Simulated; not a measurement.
# Spin–orbit coupling in the absorption of GaN

GaN, hexagonal, space group P6₃mc (No. 186), with a = 3.180 Å and c = 5.166 Å. Both runs use PBE on 9 × 9 × 5 k-points, from independent transitions between the bands; one adds spin–orbit coupling. The plot shows ε₂ for a field along the optic axis.

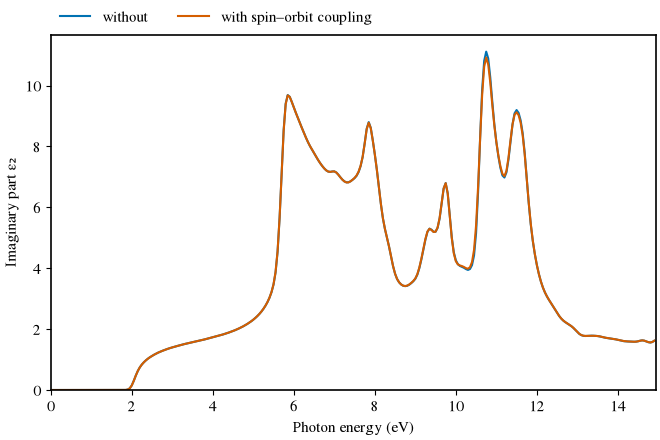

| run | smallest vertical gap (eV) | ε∞, field along the optic axis |
| --- | --- | --- |
| without | 1.96 | 6.00 |
| with spin–orbit coupling | 1.96 | 6.00 |

The smallest vertical gap changes by less than 0.02 eV. In the range drawn the two curves lie at most 2 % of the tallest peak apart. Small bumps can be left over from the k-mesh. The attraction between electron and hole is left out; it would move strength to lower energies. Local fields are left out. PBE as a rule gives too small a gap.

Values given without a source come from calculations.

What the underlying runs cost (SCF and optical response, GaN, 4 atoms, k-mesh 8×8×5, cutoff 420 eV, dense mesh 9×9×5), all on 4 threads of Intel Xeon Platinum 8488C (Sapphire Rapids), shared host:

| level | wall time |
| --- | --- |
| PBE | 26 s |
| PBE, spin-orbit | 3 min |
